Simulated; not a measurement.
# AlN: density of states around the gap, and what it means for S

AlN, cubic, space group F4̄3m (No. 216), a = 4.368 Å. Bands from the unnamed code (LDA, 24 × 24 × 24 k-points) were interpolated to a fine mesh. The Boltzmann equation is solved for rigid bands with a constant relaxation time τ.

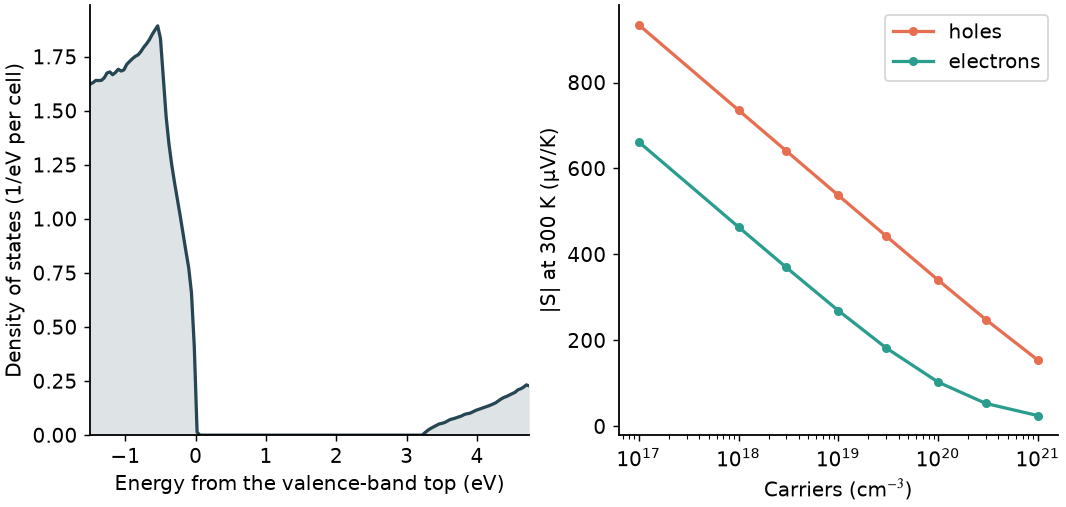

The computed gap is 3.24 eV; gaps from LDA are as a rule too small. Within 0.3 eV of the edges of the gap the cell has 0.26 states below and 0.012 above, both spins counted. Where an edge holds more states, the same number of carriers leaves the Fermi level further out of the band, so |S| is larger for holes: 340 against 103 µV/K for electrons at 10²⁰ cm⁻³. AlN normally takes another structure (P6₃mc).

Wall times in the study that this comes from, which may hold more runs than are used here (unnamed code, LDA, AlN, 2 atoms, k-mesh 10×10×10, cutoff 420 eV), all on 4 threads of Arm Neoverse V1, shared host:

| run | dense mesh | wall time |
| --- | --- | --- |
| SCF | – | 0.58 s |
| SCF, dense-mesh levels and bands, from a saved state | 24×24×24 | 2.4 s |
| SCF and states at listed k-points, from a saved state | – | 1.2 s |
